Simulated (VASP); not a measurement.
# Density of states of Al₂Cu

Khatyrkite (Al₂Cu) (space group I4/mcm, No. 140), with a = 5.913 Å and c = 4.821 Å. Calculated in VASP with the LDA functional (9 × 9 × 9 k-points). Zero is the Fermi level.

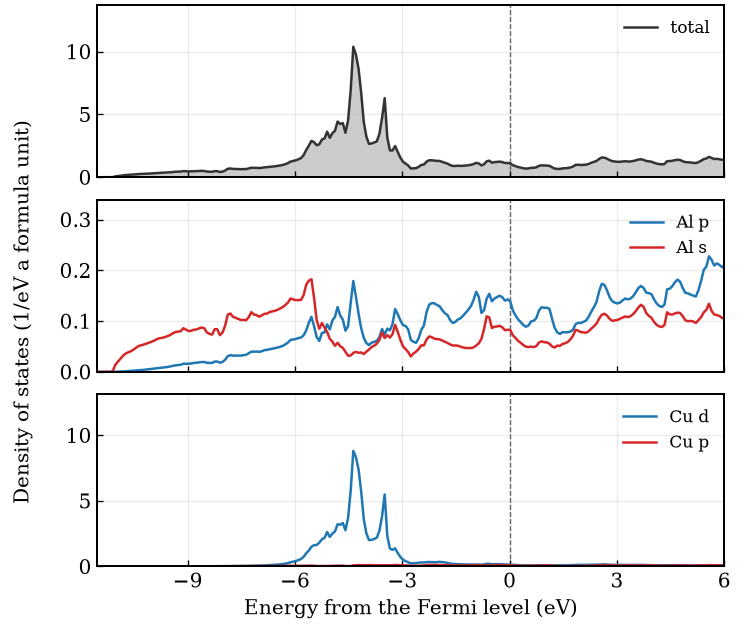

The density of states at the Fermi level is 1.1 per eV and formula unit. Free of electron–phonon enhancement, the electronic heat capacity that goes with it has γ = 2.7 mJ/(mol K²). The filled states reach without a break from zero down to about −11.0 eV and hold 17 electrons a formula unit; taken together they are mostly Cu d (about 55 %). Shares are parts of the total, and like the curves by orbital they count only what lies inside spheres round the atoms.

The run (VASP, SCF and DOS, LDA, Al2Cu, 6 atoms, k-mesh 9×9×9, cutoff 400 eV) took 34 s on 4 MPI ranks of Intel Xeon Platinum 8259CL at 2.50GHz (Skylake/Cascade Lake), shared host.
